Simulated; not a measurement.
**AlN (P6_3mc): In_Al, q = +1**

Aim: the structure, spin and electronic states of In_Al in AlN (P6_3mc) with charge +1. The model is a cell of 72 host atoms with 1 Al taken out and 1 In put in.

Main program and level: unnamed code; plane-wave PAW DFT, r2SCAN; relaxation and single points of a defect supercell at fixed charge in a uniform background.

## (1) Set-up

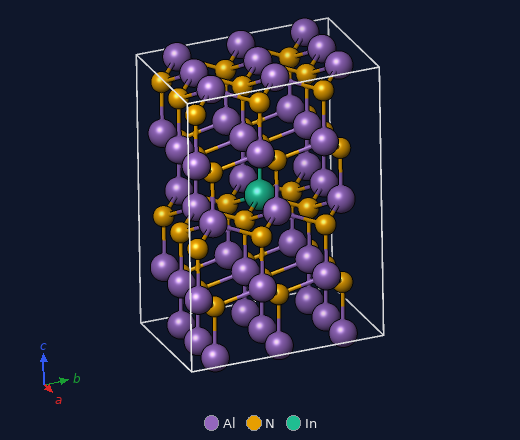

Start, viewed slightly off an axis; aluminium purple, nitrogen orange, indium teal. Some periodic images of atoms are drawn too.

The cell holds 72 atoms: 35 Al, 36 N and 1 In. Cell: a = 9.320 Å, b = 9.320 Å, c = 9.956 Å, α = 90.0°, β = 90.0°, γ = 120.0°. It derives from AlN (space group P6_3mc). Nearest the centre at fractional (0.444, 0.556, 0.500): In34 at 0.00 Å, N11 at 1.89 Å, N43 at 1.89 Å, N35 at 1.89 Å, N40 at 1.90 Å, Al9 at 3.07 Å, Al13 at 3.07 Å, Al41 at 3.07 Å. The cell carries charge +1.

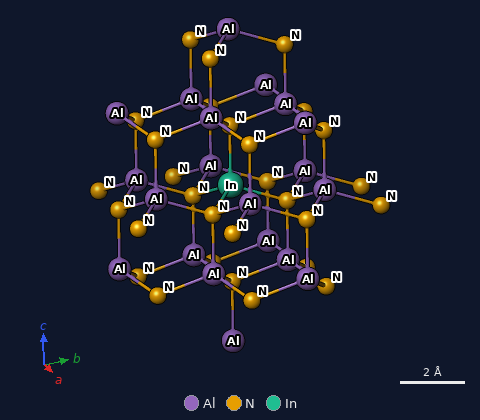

The atoms within 5 Å of the centre.

As a file:

```xyz
72
Lattice="9.3196 0.0000 0.0000 -4.6598 8.0710 0.0000 0.0000 0.0000 9.9565" Properties=species:S:1:pos:R:3 pbc="T T T"
Al    1.5533    0.8968    2.4852
Al    0.0000    1.7936    4.9743
N     1.5533    0.8968    4.3848
N     0.0000    1.7936    1.8957
Al    1.5533    0.8968    7.4634
Al    0.0000    1.7936    9.9525
N     1.5533    0.8968    9.3631
N     0.0000    1.7936    6.8739
Al    0.0000    3.5871    2.4852
Al   -1.5533    4.4839    4.9743
N     0.0000    3.5871    4.3848
N    -1.5533    4.4839    1.8957
Al    0.0000    3.5871    7.4634
Al   -1.5533    4.4839    9.9525
N     0.0000    3.5871    9.3631
N    -1.5533    4.4839    6.8739
Al   -1.5533    6.2774    2.4852
Al   -3.1065    7.1742    4.9743
N    -1.5533    6.2774    4.3848
N    -3.1065    7.1742    1.8957
Al   -1.5533    6.2774    7.4634
Al   -3.1065    7.1742    9.9525
N    -1.5533    6.2774    9.3631
N    -3.1065    7.1742    6.8739
Al    4.6598    0.8968    2.4852
Al    3.1065    1.7936    4.9743
N     4.6598    0.8968    4.3848
N     3.1065    1.7936    1.8957
Al    4.6598    0.8968    7.4634
Al    3.1065    1.7936    9.9525
N     4.6598    0.8968    9.3631
N     3.1065    1.7936    6.8739
Al    3.1065    3.5871    2.4852
In    1.5533    4.4839    4.9743
N     3.1065    3.5871    4.3848
N     1.5533    4.4839    1.8957
Al    3.1065    3.5871    7.4634
Al    1.5533    4.4839    9.9525
N     3.1065    3.5871    9.3631
N     1.5533    4.4839    6.8739
Al    1.5533    6.2774    2.4852
Al    0.0000    7.1742    4.9743
N     1.5533    6.2774    4.3848
N     0.0000    7.1742    1.8957
Al    1.5533    6.2774    7.4634
Al    0.0000    7.1742    9.9525
N     1.5533    6.2774    9.3631
N     0.0000    7.1742    6.8739
Al    7.7663    0.8968    2.4852
Al    6.2130    1.7936    4.9743
N     7.7663    0.8968    4.3848
N     6.2130    1.7936    1.8957
Al    7.7663    0.8968    7.4634
Al    6.2130    1.7936    9.9525
N     7.7663    0.8968    9.3631
N     6.2130    1.7936    6.8739
Al    6.2130    3.5871    2.4852
Al    4.6598    4.4839    4.9743
N     6.2130    3.5871    4.3848
N     4.6598    4.4839    1.8957
Al    6.2130    3.5871    7.4634
Al    4.6598    4.4839    9.9525
N     6.2130    3.5871    9.3631
N     4.6598    4.4839    6.8739
Al    4.6598    6.2774    2.4852
Al    3.1065    7.1742    4.9743
N     4.6598    6.2774    4.3848
N     3.1065    7.1742    1.8957
Al    4.6598    6.2774    7.4634
Al    3.1065    7.1742    9.9525
N     4.6598    6.2774    9.3631
N     3.1065    7.1742    6.8739
```

The host's dielectric constants go in as inputs: (4.49, 4.49, 4.72) for the electrons alone, (8.15, 8.15, 9.65) with the ions, computed on the host (DFPT, PBEsol, on the r2SCAN cell), and a cell off the functional's own equilibrium shifts the ionic part.

The cell's shortest repeat is 9.3 Å.

Spin is on, and the cell's moment is fixed at 1 μB.

## (2) Relaxation, r2SCAN

Random displacements of about 0.05 Å break the site symmetry at the start, so that the relaxation can reach a distorted minimum if there is one. Forces are taken at one point at (¼, ¼, ¼). The cell holds 1 electron fewer than the neutral one, with a uniform background that keeps it neutral on the whole. The electron count is odd, so at least one spin is unpaired; this run locks the moment at 1 μB.

Contents of qp1_M1.relax/input.yaml:

```yaml
crystal:
  lattice:
    - [9.31956554, 9.0e-08, 0.0]
    - [-4.65978284, 8.07098046, 0.0]
    - [0.0, 0.0, 9.95647772]
  atoms:
    - { symbol: Al, position: [0.22222222, 0.11111111, 0.24960167] }
    - { symbol: Al, position: [0.11111111, 0.22222222, 0.49960167] }
    - { symbol: "N", position: [0.22222222, 0.11111111, 0.44039833] }
    - { symbol: "N", position: [0.11111111, 0.22222222, 0.19039833] }
    - { symbol: Al, position: [0.22222222, 0.11111111, 0.74960167] }
    - { symbol: Al, position: [0.11111111, 0.22222222, 0.99960167] }
    - { symbol: "N", position: [0.22222222, 0.11111111, 0.94039833] }
    - { symbol: "N", position: [0.11111111, 0.22222222, 0.69039833] }
    - { symbol: Al, position: [0.22222222, 0.44444444, 0.24960167] }
    - { symbol: Al, position: [0.11111111, 0.55555556, 0.49960167] }
    - { symbol: "N", position: [0.22222222, 0.44444444, 0.44039833] }
    - { symbol: "N", position: [0.11111111, 0.55555556, 0.19039833] }
    - { symbol: Al, position: [0.22222222, 0.44444444, 0.74960167] }
    - { symbol: Al, position: [0.11111111, 0.55555556, 0.99960167] }
    - { symbol: "N", position: [0.22222222, 0.44444444, 0.94039833] }
    - { symbol: "N", position: [0.11111111, 0.55555556, 0.69039833] }
    - { symbol: Al, position: [0.22222222, 0.77777778, 0.24960167] }
    - { symbol: Al, position: [0.11111111, 0.88888889, 0.49960167] }
    - { symbol: "N", position: [0.22222222, 0.77777778, 0.44039833] }
    - { symbol: "N", position: [0.11111111, 0.88888889, 0.19039833] }
    - { symbol: Al, position: [0.22222222, 0.77777778, 0.74960167] }
    - { symbol: Al, position: [0.11111111, 0.88888889, 0.99960167] }
    - { symbol: "N", position: [0.22222222, 0.77777778, 0.94039833] }
    - { symbol: "N", position: [0.11111111, 0.88888889, 0.69039833] }
    - { symbol: Al, position: [0.55555556, 0.11111111, 0.24960167] }
    - { symbol: Al, position: [0.44444444, 0.22222222, 0.49960167] }
    - { symbol: "N", position: [0.55555556, 0.11111111, 0.44039833] }
    - { symbol: "N", position: [0.44444444, 0.22222222, 0.19039833] }
    - { symbol: Al, position: [0.55555556, 0.11111111, 0.74960167] }
    - { symbol: Al, position: [0.44444444, 0.22222222, 0.99960167] }
    - { symbol: "N", position: [0.55555556, 0.11111111, 0.94039833] }
    - { symbol: "N", position: [0.44444444, 0.22222222, 0.69039833] }
    - { symbol: Al, position: [0.55555556, 0.44444444, 0.24960167] }
    - { symbol: In, position: [0.44444444, 0.55555556, 0.49960167] }
    - { symbol: "N", position: [0.55555556, 0.44444444, 0.44039833] }
    - { symbol: "N", position: [0.44444444, 0.55555556, 0.19039833] }
    - { symbol: Al, position: [0.55555556, 0.44444444, 0.74960167] }
    - { symbol: Al, position: [0.44444444, 0.55555556, 0.99960167] }
    - { symbol: "N", position: [0.55555556, 0.44444444, 0.94039833] }
    - { symbol: "N", position: [0.44444444, 0.55555556, 0.69039833] }
    - { symbol: Al, position: [0.55555556, 0.77777778, 0.24960167] }
    - { symbol: Al, position: [0.44444444, 0.88888889, 0.49960167] }
    - { symbol: "N", position: [0.55555556, 0.77777778, 0.44039833] }
    - { symbol: "N", position: [0.44444444, 0.88888889, 0.19039833] }
    - { symbol: Al, position: [0.55555556, 0.77777778, 0.74960167] }
    - { symbol: Al, position: [0.44444444, 0.88888889, 0.99960167] }
    - { symbol: "N", position: [0.55555556, 0.77777778, 0.94039833] }
    - { symbol: "N", position: [0.44444444, 0.88888889, 0.69039833] }
    - { symbol: Al, position: [0.88888889, 0.11111111, 0.24960167] }
    - { symbol: Al, position: [0.77777778, 0.22222222, 0.49960167] }
    - { symbol: "N", position: [0.88888889, 0.11111111, 0.44039833] }
    - { symbol: "N", position: [0.77777778, 0.22222222, 0.19039833] }
    - { symbol: Al, position: [0.88888889, 0.11111111, 0.74960167] }
    - { symbol: Al, position: [0.77777778, 0.22222222, 0.99960167] }
    - { symbol: "N", position: [0.88888889, 0.11111111, 0.94039833] }
    - { symbol: "N", position: [0.77777778, 0.22222222, 0.69039833] }
    - { symbol: Al, position: [0.88888889, 0.44444444, 0.24960167] }
    - { symbol: Al, position: [0.77777778, 0.55555556, 0.49960167] }
    - { symbol: "N", position: [0.88888889, 0.44444444, 0.44039833] }
    - { symbol: "N", position: [0.77777778, 0.55555556, 0.19039833] }
    - { symbol: Al, position: [0.88888889, 0.44444444, 0.74960167] }
    - { symbol: Al, position: [0.77777778, 0.55555556, 0.99960167] }
    - { symbol: "N", position: [0.88888889, 0.44444444, 0.94039833] }
    - { symbol: "N", position: [0.77777778, 0.55555556, 0.69039833] }
    - { symbol: Al, position: [0.88888889, 0.77777778, 0.24960167] }
    - { symbol: Al, position: [0.77777778, 0.88888889, 0.49960167] }
    - { symbol: "N", position: [0.88888889, 0.77777778, 0.44039833] }
    - { symbol: "N", position: [0.77777778, 0.88888889, 0.19039833] }
    - { symbol: Al, position: [0.88888889, 0.77777778, 0.74960167] }
    - { symbol: Al, position: [0.77777778, 0.88888889, 0.99960167] }
    - { symbol: "N", position: [0.88888889, 0.77777778, 0.94039833] }
    - { symbol: "N", position: [0.77777778, 0.88888889, 0.69039833] }
  host:
    repeats: [3, 3, 2]
    atoms:
      - { symbol: Al, position: [0.66666667, 0.33333333, 0.49920333] }
      - { symbol: Al, position: [0.33333333, 0.66666667, 0.99920333] }
      - { symbol: "N", position: [0.66666667, 0.33333333, 0.88079667] }
      - { symbol: "N", position: [0.33333333, 0.66666667, 0.38079667] }
total_charge: 1
basis:
  ecutwfc: 500
  xc_grid: 2
hamiltonian:
  xc: r2scan
  pseudopotentials: { kind: paw, paw: { folder: soft_1 } }
kpoints:
  mp_grid: { grid: [1, 1, 1], shift: [0.25, 0.25, 0.25] }
magnetization:
  spin_polarized: true
  initial_magnetization: 1
  spin_locking: { lock_magnetization: hard }
scf:
  occupations: { method: fixed }
  max_iter: 60
output:
  forces: true
  charged_corrections:
    epsilon: [4.49, 4.49, 4.72]
    static_epsilon: [8.15, 8.15, 9.65]
    defect_position: [0.444444, 0.555556, 0.499602]
relax:
  f_tol: 0.02
  max_steps: 80
  random_displacement: { amplitude: 0.05, seed: 5756 }
checkpoint:
  write: "../qp1_M1.relax.run"
  compress: false
  write_wavefunctions: true
  write_every: 100000
```

Launch:

```console
$ dft run input.yaml --threads 4 --pin off --max-ram 7536MiB --backend cpu --events-out ev --progress --plain --runs-dir out
```

Numbers of over 12 decimals in the logs are rounded to 6 here.

Output:

```text
[... repeated set-up lines and file paths are left out, and long positions are rounded to six places ...]
Warning: This run holds its total moment fixed (magnetization.spin_locking.lock_magnetization: hard) and mixes its density by anderson or broyden (scf.mixing.algorithm, typed or taken by auto). [...]
Engine: dft, aarch64-unknown-linux-gnu
Pseudopotentials: kind: paw
Pseudopotential: Al, paw, valence charge 3, recommended cutoff 500 eV (meta_gga), soft_1/Al.paw
Pseudopotential: N, paw, valence charge 5, recommended cutoff 500 eV (meta_gga), soft_1/N.paw
Pseudopotential: In, paw, valence charge 13, recommended cutoff 500 eV (meta_gga), soft_1/In.paw
Functional definition: r2SCAN
  parameter k0 = 0.174
  parameter k1 = 0.065
  parameter a1 = 4.9479
  exchange = r2scan_x(k0 = k0, k1 = k1, a1 = a1)
  correlation = r2scan_c
Crystal: 72 atoms, lattice volume = 748.907 Å³
Basis set: ecut = 500 eV, 18913 PW (Γ), exchange–correlation on 144×144×150 points (8 copies of the dense FFT grid, shifted against one another)
Bands: 221, of which v1, the nominal top of the filled ones, is band 149 counted from 1 (148 counted from 0)
Symmetry: 1 space group operations
k-points: 1
Non-local potential: Al, projectors of the file, l = 0: 2, l = 1: 2, l = 2: 1
Non-local potential: N, projectors of the file, l = 0: 2, l = 1: 2, l = 2: 1
Non-local potential: In, projectors of the file, l = 0: 2, l = 1: 2, l = 2: 2, l = 3: 1
PAW form: soft (Blöchl's): semilocal exchange-correlation on the pseudo side does not see the compensation charge
PAW frozen core: Al, regenerated for the run's functional (the file was generated under x = pbe(κ = 0.804, μ = 0.219515), c = pbe(β = 0.066725))
PAW frozen core: N, regenerated for the run's functional (the file was generated under x = pbe(κ = 0.804, μ = 0.219515), c = pbe(β = 0.066725))
PAW frozen core: In, regenerated for the run's functional (the file was generated under x = pbe(κ = 0.804, μ = 0.219515), c = pbe(β = 0.066725))
PAW one-centre angular grid: Al, 302 points (default); XC on 160 Gauss nodes
PAW one-centre angular grid: N, 302 points (default); XC on 160 Gauss nodes
PAW one-centre angular grid: In, 590 points (default); XC on 160 Gauss nodes
Initial density: superposition of atomic densities (chi_scale 0.1, normalization cell, long waves kept (reshape's long-wave potential 0.24 eV rms))
Starting moments: Σ|m| = 1 μB on 72 of 72 sites
Initial wavefunctions: pseudopotential atomic-orbital guess
Functional: x = r2scan, c = r2scan; τ floored in thin density (d = 2e-4 eV/Å³)
SCF iter   1: F=—  HF=-38536.357900 eV  |F-HF|=—  |Δ(HF+E_count)|=         —  Δρ=6.92e-2 (↑6.92e-2 ↓6.82e-2)  dr2=1.74e2  dr2_τ=4.94e0  dr2_m=6.91e-2  M=1.000 μB ∫|m|=1.004 μB  β_m=1.20  ethr=3.10e-3  ⟨swp⟩=5.0  Hψ=1516  notcnv=0  defer=132
preconditioner: auto → Resta (q_TF=auto, 2.339 Å⁻¹)  ε∞=3.3  [insulator: Δε(μ)=0.159 eV  Ē_g=15.531 eV  n_scr=162 (ndim 8)  ℏωp=23.4 eV  f_vac=0.000  ε∞_Penn≈3.3]
spin=Collinear: Resta preconditioning applied to the charge; magnetization (m = ρ↑ − ρ↓) channel mixes plain (no charge-response kernel on spin).
SCF iter   2: F=—  HF=-38501.016227 eV  |F-HF|=—  |Δ(HF+E_count)|=    3.53e1  Δρ=3.55e-2 (↑3.55e-2 ↓3.53e-2)  dr2=4.71e1  dr2_τ=3.88e-1  dr2_m=5.99e-3  M=1.000 μB ∫|m|=1.147 μB  β_m=1.20  ethr=3.10e-3  ⟨swp⟩=3.0  Hψ=769  notcnv=0  defer=139  κ⁻¹=1.0e0(r=1)
SCF iter   3: F=—  HF=-38496.174782 eV  |F-HF|=—  |Δ(HF+E_count)|=    4.84e0  Δρ=1.82e-2 (↑1.76e-2 ↓1.82e-2)  dr2=6.12e0  dr2_τ=6.48e-2  dr2_m=3.67e-2  M=1.000 μB ∫|m|=1.218 μB  β_m=1.20  ethr=3.10e-3  ⟨swp⟩=3.0  Hψ=849  notcnv=0  defer=138  κ⁻¹=6.4e-2(r=2)
SCF iter   4: F=—  HF=-38496.731737 eV  |F-HF|=—  |Δ(HF+E_count)|=   5.57e-1  Δρ=1.23e-2 (↑1.23e-2 ↓1.22e-2)  dr2=2.34e0  dr2_τ=3.31e-2  dr2_m=1.53e-3  M=1.000 μB ∫|m|=1.184 μB  β_m=1.20  ethr=2.06e-3  ⟨swp⟩=2.5  Hψ=514  notcnv=0  defer=138  κ⁻¹=7.7e-3(r=3)
[...]
Magnetization: 1.0000 μB (149.0000 up, 148.0000 down)
Absolute magnetization: 1.1840 μB (∫|ρ↑−ρ↓|, with the PAW one-centre terms)
Spin contamination: 0.0025 ħ² per cell (⟨S²⟩ above its minimum at these occupations)
Per-site moments (μB) at R_I (Å): [(0.000185039, 0.776524), (4.707248651957979e-5, 0.765497), (0.011510, 0.777846), [... 69 left out ...]
Free energy (F): -38501.196710 eV
Harris-Foulkes:  -38501.196710 eV  (|F-HF|=1.32e-9)
Internal energy: -38501.196710 eV  (E = F + TS)
E sigma→0 (E₀):  -38501.196710 eV
Fermi energy:    6.861946 (↑ 6.861946, ↓ 6.861035) eV
--- Per-component energies (eV) ---
  E_band       = 403.012253
  E_kinetic    = 5867.659813
  E_local      = -8956.236383  (includes V_loc(G=0)·N_el)
  E_nonlocal   = 1891.767000
  E_hartree    = 3418.752191
  E_xc         = -3554.587066
  E_vxc        = -4294.812104  (∫ρ·V_xc dr)
  E_paw        = -25542.700686  (= ΣΔE_a)
  E_vpaw       = -1173.640325  (= ΣTr[D̂ρ^β])
  E_aug_tail   = 0.000264  (compensation charges beyond the density's cutoff)
  E_vtau       = 230.769640  (kinetic-family band-sum trace: ∫τ·v_τ [+ j·A + Jᵃ·Aᵃ] dr)
  E_ewald      = -11623.649276
  E_core_change = -2.202567  (= ΣΔE_core)
  E_smearing   = -0.000000  (= −TS)
  E_closure    = 0.000000  (closes the sum)
  E_deformation_potential = 17.464263  (in the stress; not in F)
  Σ components = -38501.196710   (vs F -38501.196710, Δ=0.00e0)
--- Forces (eV/Å), atoms counted from 1 ---
  atom   1  Al     0.00113124    -0.00149150    -0.00039439
  atom   2  Al     0.00043448     0.00046527     0.00075412
  [... 6 atoms left out ...]
  atom   9  Al     0.00080250    -0.00004227    -0.00229525
  [... 1 atom left out ...]
  atom  11  N     -0.00122499    -0.00127195     0.00183246
  [... 1 atom left out ...]
  atom  13  Al    -0.00060527    -0.00032502    -0.00168484
  [... 20 atoms left out ...]
  atom  34  In    -0.00002564     0.00034739    -0.00870026
  atom  35  N     -0.00152573     0.00081949     0.00113332
  [... 1 atom left out ...]
  atom  37  Al     0.00053405    -0.00162303    -0.00180701
  [... 2 atoms left out ...]
  atom  40  N     -0.00071183    -0.00045559     0.00680869
  atom  41  Al     0.00087228     0.00184232    -0.00089154
  [... 1 atom left out ...]
  atom  43  N      0.00055915    -0.00058342     0.00072609
  [... 1 atom left out ...]
  atom  45  Al     0.00028754     0.00105233    -0.00201399
  [... 27 atoms left out ...]
  max |Σ_I F_I| component: 3.07e-2 eV/Å
--- Charged-cell corrections in eV (Makov–Payne, q = +1.000 e, ε = [8.150, 8.150, 9.650]) ---
  F (periodic)     = -38501.196710  (uncorrected; the corrections below are reported, never added to it)
  E_corr1          = +0.262777  (monopole, q²α_M/2ε̄L, of the cell on which ε is isotropic)
  F Makov-Payne    = -38500.933933  (F + E_corr1; no measured alignment; for a localised charge, not one spread in a band: unchecked)
  no potential alignment in this run, which stands beside a crystal: run the host's input off dft write-host-input, and read the two finished runs by dft place-levels (neither reads a slab, a wire or a sheet, whose cell leaves a vacuum)
--- Band table (eV) ---
  k-point 0 ↑: bands = ["-8.6151", "-8.3578", "-8.2736", "-8.1913", [... 213 left out ...] "18.0043", "18.1197", "18.1659", "18.1884"]
  k-point 0 ↓: bands = ["-8.5639", "-8.2822", "-8.2373", "-8.1364", [... 213 left out ...] "18.0167", "18.1346", "18.1804", "18.2081"]
--- Relaxed structure (6 steps of the walk, 6 accepted, 0 SCFs on fresh bases) ---
  F+E_penalty+E_count = -38501.19671015 eV   max|allowed force component| = 8.273e-3 eV/Å
  atoms:
    - { symbol: Al, position: [0.222329, 0.110570, 0.249193] }
    - { symbol: Al, position: [0.107446, 0.218122, 0.499517] }
    [... 6 atoms left out ...]
    - { symbol: Al, position: [0.218234, 0.441908, 0.245324] }
    [... 1 atom left out ...]
    - { symbol: N, position: [0.199965, 0.432821, 0.434271] }
    [... 1 atom left out ...]
    - { symbol: Al, position: [0.216950, 0.441369, 0.753867] }
    [... 20 atoms left out ...]
    - { symbol: In, position: [0.444380, 0.555916, 0.497502] }
    - { symbol: N, position: [0.566814, 0.433749, 0.434536] }
    [... 1 atom left out ...]
    - { symbol: Al, position: [0.558659, 0.441439, 0.754219] }
    [... 2 atoms left out ...]
    - { symbol: N, position: [0.445355, 0.555534, 0.712871] }
    - { symbol: Al, position: [0.557979, 0.781454, 0.244960] }
    [... 1 atom left out ...]
    - { symbol: N, position: [0.567827, 0.800946, 0.434427] }
    [... 1 atom left out ...]
    - { symbol: Al, position: [0.558973, 0.783230, 0.754544] }
    [... 27 atoms left out ...]
[key lines of the parts left out:]
SCF converged after 2 iterations
```

The job ended after 3.1 min (4 threads of Arm Neoverse V2, shared host; peak memory 2.7 GiB; 12 min of CPU time).

The steps of the relaxation:

```csv
step,energy less that of the first step (eV),largest force component (eV/Å)
1,0.0000,8.5160
2,-3.4815,2.1397
3,-4.2480,0.1572
4,-4.2578,0.0398
5,-4.2584,0.0237
6,-4.2585,0.0083
```

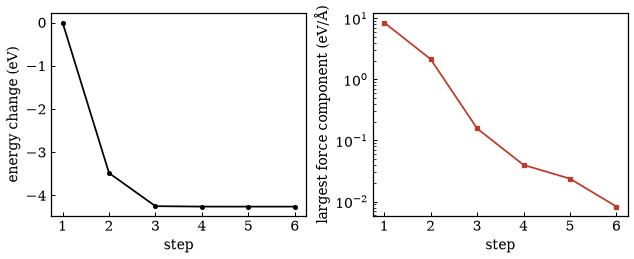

Energy and largest force along the relaxation.

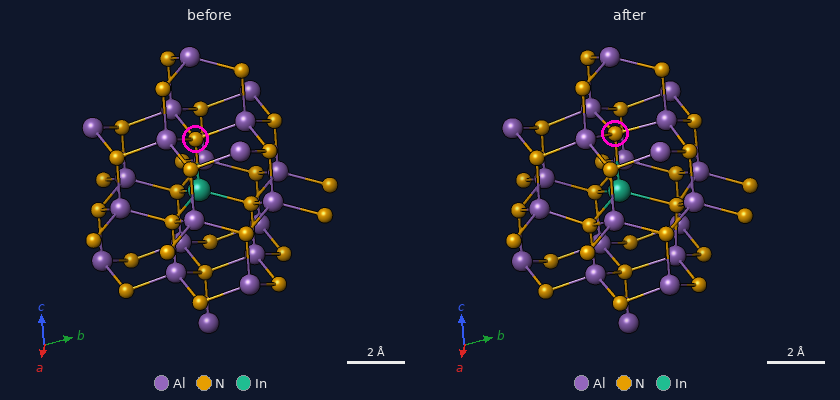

Before and after: the atoms that start within 5 Å of the centre. N40, which moves most, is ringed if it is among them.

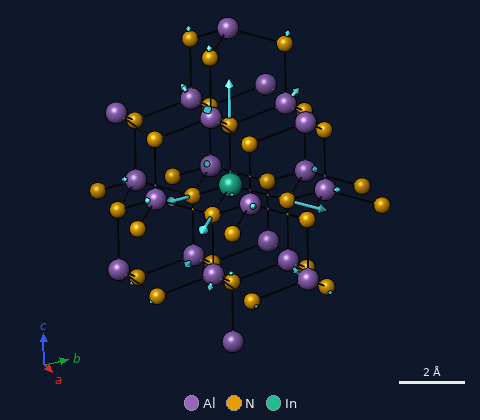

Displacements in the relaxation from the typed sites near the centre, exaggerated, the mean shift taken out; the longest in the cell stands for 0.22 Å.

The atoms that moved most (Å, from the sites as typed, ahead of the random displacement, the mean shift of all atoms taken out):

```csv
atom,dx,dy,dz,length
N40,0.004,0.001,0.225,0.225
N43,0.002,0.188,-0.059,0.197
N11,-0.158,-0.093,-0.060,0.193
N35,0.150,-0.086,-0.057,0.182
Al45,0.002,0.045,0.050,0.067
Al37,0.039,-0.024,0.047,0.065
Al13,-0.039,-0.024,0.043,0.063
Al9,-0.030,-0.020,-0.042,0.055
```

The largest force component ends at 0.0083 eV/Å, within the tolerance of 0.02 eV/Å. The energy fell by 4.26 eV, counted from the randomly displaced start.

Neighbours of In34 at the end:

```csv
atom,distance (Å)
N11,2.071
N35,2.071
N43,2.075
N40,2.144
N36,3.032
Al9,3.104
Al41,3.104
Al33,3.108
Al10,3.137
Al42,3.139
Al13,3.144
Al2,3.144
Al66,3.148
Al58,3.149
Al45,3.149
Al26,3.150
```

(Part 1 of 2 ends here.)

[Logs are printed without paths, hosts, clocks, repeated set-up lines and the standing remarks that a program may print on its own settings, such as how far it seeks lower states.]

[Hosts, paths, dates, database ids (printed as entryN), source tags and the programs' standing remarks are cut or masked in the printed files.]

[A defect's name tells the site on which it was built; relaxed atoms can leave that site.]

[For some hosts the program warned that the k-mesh of the response run may be too coarse for force constants and the static dielectric constant; such warnings are not shown here.]
